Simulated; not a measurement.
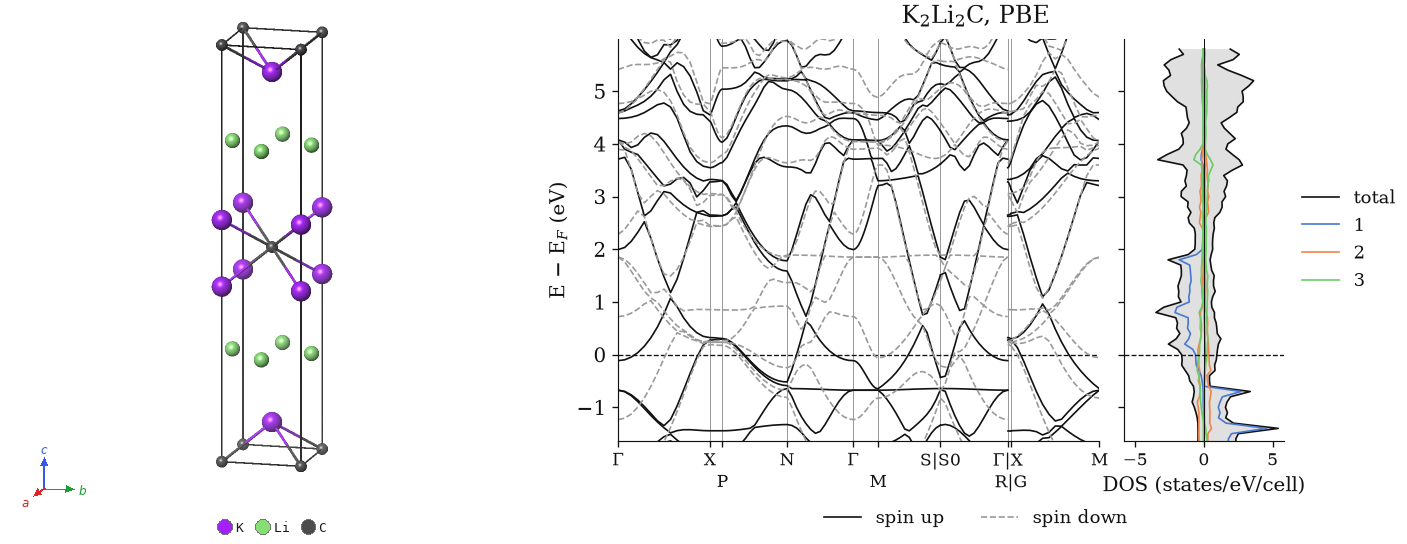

Band structure and density of states, beside the structure. Energies are counted from the Fermi level. The partial curves are projected on Löwdin-orthogonalised atomic shells; they sum to less than the total at higher energies, where shells without a projector contribute. Spin-down states are drawn negative.

The material is K$_{2}$Li$_{2}$C, space group I4/mmm, 5 atoms in the cell; a = 10.52 Å, b = 10.52 Å, c = 10.52 Å, α = 158.68°, β = 158.68°, γ = 30.34°.

Method: DFT PBE, scalar-relativistic, plane waves, PAW, spin-polarised, 14×14×14 k mesh, 420 eV cutoff, Gaussian smearing of 0.1 eV.

**Assign each number in the legend. The candidates: C, K, Li.**

1 is C; 2 is Li; 3 is K.

**Is there a gap at the Fermi level?**

A metal: 2 spin-up and 3 spin-down bands cross the Fermi level along this path.

The structure is an invented one, so it need not be a known or stable phase.

Timing: the run behind this (5 atoms in its input, 3 SCF iterations) took 5.3 min on one thread of Arm Neoverse V2, with a peak memory of 1.5 GiB. The host was shared, so the time is rough. The program was a development build.
